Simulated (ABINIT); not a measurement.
## Plasmon poles against full frequency over many crystals

Aim: the error of each frequency model and static limit against contour deformation.

Gaps and energies not marked as measured are computed: ABINIT 10.8.3, plane waves, norm-conserving files.

**1. Method**

For each crystal the dynamic treatments share orbitals, mesh, bands and screening cutoff; contour deformation is the reference. Hartree-Fock needs neither empty bands nor screening.

One of the inputs, for AlP (F-43m):

```
acell 3*1.0 Angstrom
rprim 
  -0.000000000000 2.736483713000 2.736483713000
  2.736483713000 -0.000000000000 2.736483713000
  2.736483713000 2.736483713000 -0.000000000000
ntypat 2
znucl 13 15
natom 2
typat 1 2
xred 
  0.000000000000 0.000000000000 0.000000000000
  0.750000000000 0.750000000000 0.750000000000
pp_dirpath "pseudos"
pseudos "Al.upf, P.upf"
ecut 18
ngkpt 4 4 4
nshiftk 1
shiftk 0 0 0
kptopt 1
chksymbreak 0
istwfk *1
occopt 1
irdwfk 1
optdriver 4
nband 174
gwcalctyp 0
ecutsigx 18
symsigma 1
nkptgw 2
kptgw 
  0.0000000000 0.0000000000 0.0000000000
  0.5000000000 0.5000000000 0.0000000000
bdgw 
  2 8
  3 6
ecuteps 8.4
irdscr 1
ppmodel 1
indata_prefix "in"
outdata_prefix "out"
tmpdata_prefix "tmp"
```

**2. The crystals**

```
        crystal  space group  atoms  Å³/atom   start   mesh  bands  screening cutoff (eV)
    AlP (F-43m)        F-43m      2     20.5     PBE  4×4×4    174                  228.6
 TiO2 (Anatase)     I4_1/amd      6     11.4     PBE  4×4×4    118                  152.4
 CdH2O2 (P-3m1)        P-3m1      5      9.9  PBEsol  3×3×2     54                  122.5
  KMgF3 (Pm-3m)        Pm-3m      5     12.7     PBE  2×2×2     67                  122.5
MgF2 (Sellaite)     P4_2/mnm      6     10.9     PBE  4×4×4     92                  122.5
  SnSe2 (P-3m1)        P-3m1      3     25.7     PBE  3×3×2    265                  190.5
    CsH (Pm-3m)        Pm-3m      2     27.8     LDA  4×4×4     47                  122.5
```

**3. Gaps on the mesh**

In eV.

```
        crystal  start  contour deformation  Godby-Needs  Hybertsen-Louie  von der Linden-Horsch  Engel-Farid  analytic continuation  COHSEX  Hartree-Fock
    AlP (F-43m)   1.59                 2.42         2.38             2.50                   2.38         2.50                   2.34       -          7.64
 TiO2 (Anatase)   2.19                 3.70         3.69             4.33                   3.84         3.80                   3.62    4.03         14.44
 CdH2O2 (P-3m1)   1.70                 3.30         3.35             3.48                   3.23         3.25                   3.15    4.48         11.64
  KMgF3 (Pm-3m)   7.35                11.08        11.10            11.60                  11.24        11.08                  11.01   12.32         19.41
MgF2 (Sellaite)   7.15                11.13        11.16            11.66                  11.31        11.17                  11.07   12.58         19.42
  SnSe2 (P-3m1)   1.10                 1.63         1.70             1.80                   1.79         1.66                   1.38    2.06          6.98
    CsH (Pm-3m)   2.30                 4.11         4.28             4.46                   4.36         4.21                   4.14    5.20          9.67
```

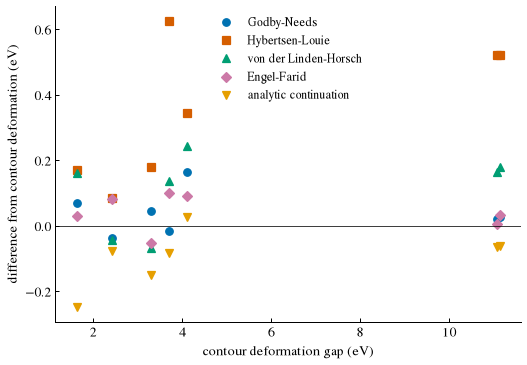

Each treatment against contour deformation.

**4. Differences**

| treatment | crystals | mean change from contour deformation (eV) | least | most | mean change (% of the gap) |
| --- | --- | --- | --- | --- | --- |
| Godby-Needs | 7 | +0.04 | −0.04 | +0.16 | +1 |
| Hybertsen-Louie | 7 | +0.35 | +0.08 | +0.63 | +8 |
| von der Linden-Horsch | 7 | +0.11 | −0.07 | +0.24 | +3 |
| Engel-Farid | 7 | +0.04 | −0.05 | +0.10 | +1 |
| analytic continuation | 7 | −0.09 | −0.25 | +0.03 | −4 |
| COHSEX | 6 | +0.95 | +0.33 | +1.45 | +20 |
| Hartree-Fock | 7 | +7.40 | +5.22 | +10.74 | +196 |

**5. Outcome**

| Property | Result |
| --- | --- |
| crystals | 7 |
| nearest to contour deformation | Godby-Needs, +0.04 eV on average |
| farthest from contour deformation | Hartree-Fock, +7.40 eV on average |

In words: Of the dynamic models, Godby-Needs lies nearest to contour deformation (0.05 eV mean absolute difference) and Hybertsen-Louie farthest (0.35 eV). Relative to its gap, SnSe2 (P-3m1) responds most to analytic continuation: −0.25 eV on 1.63 eV. The static limits are another matter: COHSEX lacks the factor Z, and Hartree-Fock has no screening at all. For CdH2O2: a d shell, filled or nearly so, lies near the gap. One-shot GW converges very slowly in bands there, not always from below, and on a semilocal start the gap tends to come out low; starts rich in exact exchange can overshoot instead. For CdH2O2, CsH and SnSe2: the many-body steps are scalar-relativistic: spin-orbit coupling is not in them. For KMgF3: this is the ideal cubic cell; many perovskites, halides above all, are cubic only on average, and local tilts or off-centring can widen the gap.

Measured cost of this study's runs, whether or not they are used above (ABINIT), on shared hosts:

| run | level | formula | atoms | k-mesh | cutoff | bands | screening cutoff | frequencies | hardware | runs | wall time |
| --- | --- | --- | --- | --- | --- | --- | --- | --- | --- | --- | --- |
| states at fixed density | LDA | CsH | 2 | 4×4×4 | 31 Ha | 51 | – | – | 1 thread of Arm Neoverse V2 | 1 | 24 s |
| states at fixed density | LDA | CsH | 2 | 4×4×4 | 31 Ha | 51 | – | – | 1 thread of Intel Xeon Platinum 8375C at 2.90GHz (Ice Lake) | 1 | 27 s |
| screening | LDA | CsH | 2 | 4×4×4 | 31 Ha | 13 to 47 | 4.5 Ha | various | 1 thread of Arm Neoverse V2 | 9 | 3.9 to 34 s each |
| screening | LDA | CsH | 2 | 4×4×4 | 31 Ha | 13 to 47 | 4.5 Ha | various | 1 thread of Intel Xeon Platinum 8375C at 2.90GHz (Ice Lake) | 9 | 4.6 to 36 s each |
| G0W0 self-energy | LDA | CsH | 2 | 4×4×4 | 31 Ha | 13 to 47 | 4.5 Ha | various | 1 thread of Intel Xeon Platinum 8375C at 2.90GHz (Ice Lake) | 13 | 6.6 to 19 s each |
| one-shot SEX self-energy | LDA | CsH | 2 | 4×4×4 | 31 Ha | 47 | 4.5 Ha | – | 1 thread of Intel Xeon Platinum 8375C at 2.90GHz (Ice Lake) | 1 | 3.3 s |
| one-shot COHSEX self-energy | LDA | CsH | 2 | 4×4×4 | 31 Ha | 47 | 4.5 Ha | – | 1 thread of Intel Xeon Platinum 8375C at 2.90GHz (Ice Lake) | 1 | 3.6 s |
| one-shot Hartree-Fock self-energy | Hartree-Fock on LDA | CsH | 2 | 4×4×4 | 31 Ha | 9 | – | – | 1 thread of Arm Neoverse V2 | 1 | 2.3 s |
| one-shot Hartree-Fock self-energy | Hartree-Fock on LDA | CsH | 2 | 4×4×4 | 31 Ha | 9 | – | – | 1 thread of Intel Xeon Platinum 8375C at 2.90GHz (Ice Lake) | 1 | 3.9 s |
| states at fixed density | PBE | SnSe2 | 3 | 3×3×2 | 48 Ha | 291 | – | – | 6 MPI ranks of Arm Neoverse V2 | 1 | 2.5 min |
| screening | PBE | SnSe2 | 3 | 3×3×2 | 48 Ha | 55 to 265 | 7 Ha | various | 8 MPI ranks of Arm Neoverse V2 | 8 | 14 s to 21 min each |
| G0W0 self-energy | PBE | SnSe2 | 3 | 3×3×2 | 48 Ha | 55 to 265 | 7 Ha | various | 8 MPI ranks of Arm Neoverse V2 | 12 | 5.4 to 38 s each |
| one-shot SEX self-energy | PBE | SnSe2 | 3 | 3×3×2 | 48 Ha | 39 | 7 Ha | – | 4 MPI ranks × 2 threads of Arm Neoverse V2 | 1 | 4 s |
| one-shot COHSEX self-energy | PBE | SnSe2 | 3 | 3×3×2 | 48 Ha | 39 | 7 Ha | – | 4 MPI ranks × 2 threads of Arm Neoverse V2 | 1 | 4.1 s |
| one-shot Hartree-Fock self-energy | Hartree-Fock on PBE | SnSe2 | 3 | 3×3×2 | 48 Ha | 39 | – | – | 8 MPI ranks of Arm Neoverse V2 | 1 | 3.5 s |
| states at fixed density | PBE | MgF2 | 6 | 4×4×4 | 38 Ha | 100 | – | – | 8 MPI ranks of AMD EPYC 7R43 (Zen 3) | 1 | 45 s |
| screening | PBE | MgF2 | 6 | 4×4×4 | 38 Ha | 32 to 92 | 4.5 Ha | various | 8 MPI ranks of AMD EPYC 7R43 (Zen 3) | 9 | 29 s to 6.4 min each |
| G0W0 self-energy | PBE | MgF2 | 6 | 4×4×4 | 38 Ha | 32 to 92 | 4.5 Ha | various | 8 MPI ranks of AMD EPYC 7R43 (Zen 3) | 13 | 8.3 to 20 s each |
| one-shot SEX self-energy | PBE | MgF2 | 6 | 4×4×4 | 38 Ha | 92 | 4.5 Ha | – | 8 MPI ranks of AMD EPYC 7R43 (Zen 3) | 1 | 6.6 s |
| one-shot COHSEX self-energy | PBE | MgF2 | 6 | 4×4×4 | 38 Ha | 92 | 4.5 Ha | – | 8 MPI ranks of AMD EPYC 7R43 (Zen 3) | 1 | 7.2 s |
| one-shot Hartree-Fock self-energy | Hartree-Fock on PBE | MgF2 | 6 | 4×4×4 | 38 Ha | 28 | – | – | 8 MPI ranks of AMD EPYC 7R43 (Zen 3) | 1 | 6 s |
| states at fixed density | PBE | KMgF3 | 5 | 2×2×2 | 38 Ha | 73 | – | – | 1 thread of Arm Neoverse V1 | 1 | 33 s |
| states at fixed density | PBE | KMgF3 | 5 | 2×2×2 | 38 Ha | 73 | – | – | 1 thread of Intel Xeon Platinum 8488C (Sapphire Rapids) | 1 | 30 s |
| screening | PBE | KMgF3 | 5 | 2×2×2 | 38 Ha | 28 to 67 | 4.5 Ha | various | 1 thread of Arm Neoverse V1 | 9 | 5.4 to 27 s each |
| screening | PBE | KMgF3 | 5 | 2×2×2 | 38 Ha | 28 to 67 | 4.5 Ha | various | 1 thread of Intel Xeon Platinum 8488C (Sapphire Rapids) | 9 | 4.5 to 19 s each |
| G0W0 self-energy | PBE | KMgF3 | 5 | 2×2×2 | 38 Ha | 28 to 67 | 4.5 Ha | various | 1 thread of Intel Xeon Platinum 8488C (Sapphire Rapids) | 13 | 5.6 to 8.2 s each |
| one-shot SEX self-energy | PBE | KMgF3 | 5 | 2×2×2 | 38 Ha | 67 | 4.5 Ha | – | 1 thread of Intel Xeon Platinum 8488C (Sapphire Rapids) | 1 | 4 s |
| one-shot COHSEX self-energy | PBE | KMgF3 | 5 | 2×2×2 | 38 Ha | 67 | 4.5 Ha | – | 1 thread of Intel Xeon Platinum 8488C (Sapphire Rapids) | 1 | 4.1 s |
| one-shot Hartree-Fock self-energy | Hartree-Fock on PBE | KMgF3 | 5 | 2×2×2 | 38 Ha | 24 | – | – | 1 thread of Arm Neoverse V1 | 1 | 4.1 s |
| one-shot Hartree-Fock self-energy | Hartree-Fock on PBE | KMgF3 | 5 | 2×2×2 | 38 Ha | 24 | – | – | 1 thread of Intel Xeon Platinum 8488C (Sapphire Rapids) | 1 | 3.7 s |
| states at fixed density | PBEsol | CdH2O2 | 5 | 3×3×2 | 47 Ha | 58 | – | – | 4 MPI ranks of Arm Neoverse V1 | 1 | 19 s |
| screening | PBEsol | CdH2O2 | 5 | 3×3×2 | 47 Ha | 25 to 54 | 4.5 Ha | various | 4 MPI ranks of Arm Neoverse V1 | 9 | 4.2 to 16 s each |
| G0W0 self-energy | PBEsol | CdH2O2 | 5 | 3×3×2 | 47 Ha | 25 to 54 | 4.5 Ha | various | 4 MPI ranks of Arm Neoverse V1 | 13 | 3.5 to 4.3 s each |
| one-shot SEX self-energy | PBEsol | CdH2O2 | 5 | 3×3×2 | 47 Ha | 54 | 4.5 Ha | – | 4 MPI ranks of Arm Neoverse V1 | 1 | 3.1 s |
| one-shot COHSEX self-energy | PBEsol | CdH2O2 | 5 | 3×3×2 | 47 Ha | 54 | 4.5 Ha | – | 4 MPI ranks of Arm Neoverse V1 | 1 | 3.1 s |
| one-shot Hartree-Fock self-energy | Hartree-Fock on PBEsol | CdH2O2 | 5 | 3×3×2 | 47 Ha | 21 | – | – | 4 MPI ranks of Arm Neoverse V1 | 1 | 3 s |
| states at fixed density | PBE | TiO2 | 6 | 4×4×4 | 38 Ha | 128 | – | – | 4 MPI ranks of Arm Neoverse V1 | 1 | 1.8 min |
| screening | PBE | TiO2 | 6 | 4×4×4 | 38 Ha | 118 | 5.6 Ha | various | 4 MPI ranks of Arm Neoverse V1 | 4 | 28 to 35 min each |
| G0W0 self-energy | PBE | TiO2 | 6 | 4×4×4 | 38 Ha | 118 | 5.6 Ha | various | 4 MPI ranks of Arm Neoverse V1 | 8 | 55 to 72 s each |
| one-shot SEX self-energy | PBE | TiO2 | 6 | 4×4×4 | 38 Ha | 28 | 5.6 Ha | – | 4 MPI ranks of Arm Neoverse V1 | 1 | 19 s |
| one-shot COHSEX self-energy | PBE | TiO2 | 6 | 4×4×4 | 38 Ha | 28 | 5.6 Ha | – | 4 MPI ranks of Arm Neoverse V1 | 1 | 19 s |
| one-shot Hartree-Fock self-energy | Hartree-Fock on PBE | TiO2 | 6 | 4×4×4 | 38 Ha | 28 | – | – | 4 MPI ranks of Arm Neoverse V1 | 1 | 12 s |
| SCF | PBE | AlP | 2 | 6×6×6 | 18 Ha | – | – | – | 8 MPI ranks of Arm Neoverse N1 | 1 | 3.8 s |
| states at fixed density | PBE | AlP | 2 | 4×4×4 | 18 Ha | 182 | – | – | 8 MPI ranks of Arm Neoverse N1 | 1 | 4.9 s |
| screening | PBE | AlP | 2 | 4×4×4 | 18 Ha | 19 to 174 | 8.4 Ha | various | 8 MPI ranks of Arm Neoverse N1 | 9 | 4.7 s to 4.7 min each |
| G0W0 self-energy | PBE | AlP | 2 | 4×4×4 | 18 Ha | 19 to 174 | 8.4 Ha | various | 8 MPI ranks of Arm Neoverse N1 | 13 | 6 to 24 s each |
| one-shot Hartree-Fock self-energy | Hartree-Fock on PBE | AlP | 2 | 4×4×4 | 18 Ha | 8 | – | – | 4 MPI ranks × 2 threads of Arm Neoverse N1 | 1 | 2.9 s |

Each time is that of one step. Some steps read the files of earlier runs, which need not all be listed here.

[Logs are printed without paths, hosts, clocks, repeated set-up lines and the standing remarks that a program may print on its own settings, such as how far it seeks lower states.]

[Left out beforehand: crystals with runaway screening, known faults of the files or negative or very small gaps, and measured values struck by readers.]

[Hosts, paths, dates, database ids (printed as entryN), source tags and the programs' standing remarks are cut or masked in the printed files.]
